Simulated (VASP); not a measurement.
# PbO: electron bands by LDA, PBE and r²SCAN

PbO in the tetragonal space group P4/nmm; a = 3.960 Å and c = 5.070 Å. The same cell and path were run with LDA, PBE and r²SCAN in VASP. Each set has its zero at its own valence-band top.

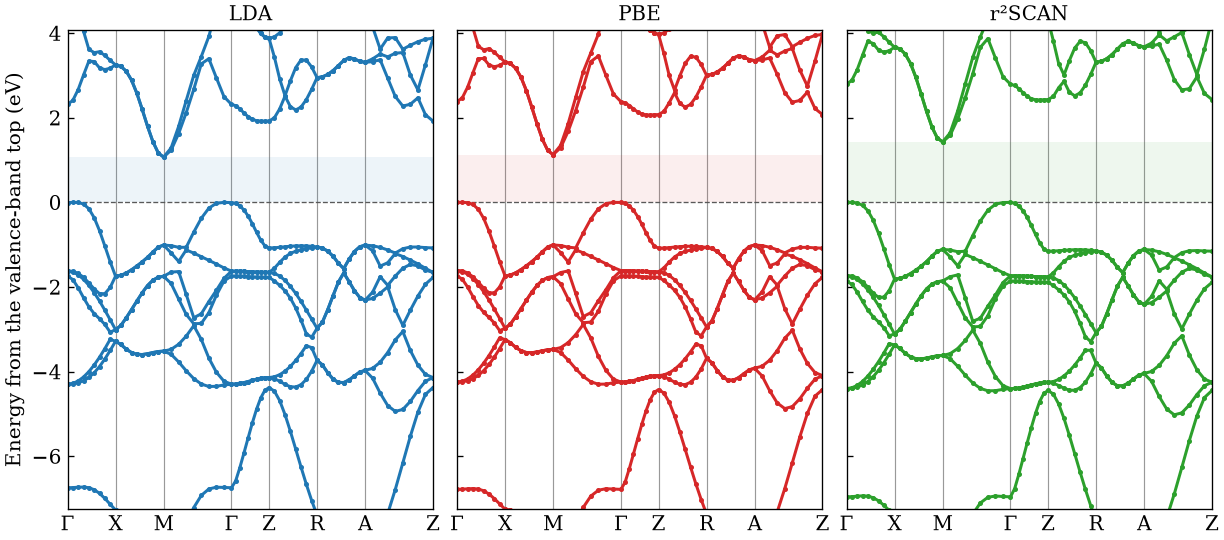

| functional | gap on the path (eV) | smallest vertical gap (eV) | valence top | conduction bottom |
| --- | --- | --- | --- | --- |
| LDA | 1.07 | 2.08 | between Γ and M (about 11 % of the way from Γ) | M |
| PBE | 1.13 | 2.13 | between Γ and M (about 11 % of the way from Γ) | M |
| r²SCAN | 1.43 | 2.54 | Γ | M |

r²SCAN gives the widest gap on this path, 1.43 eV, and LDA the narrowest, 1.07 eV: 0.36 eV apart. The place of a band edge changes with the functional, as the table shows. Spin–orbit coupling is left out; with Pb in the crystal it would split and shift some of these bands, gaps included.

Values given without a source come from calculations.

Measured cost of the runs behind these results (VASP, SCF and bands, PbO, 4 atoms, k-mesh 6×6×4, cutoff 460 eV), all on 4 MPI ranks of AMD EPYC 9R45 (Zen 5), shared host:

| level | wall time |
| --- | --- |
| LDA | 26 s |
| PBE | 28 s |
| r2SCAN | 1.7 min |
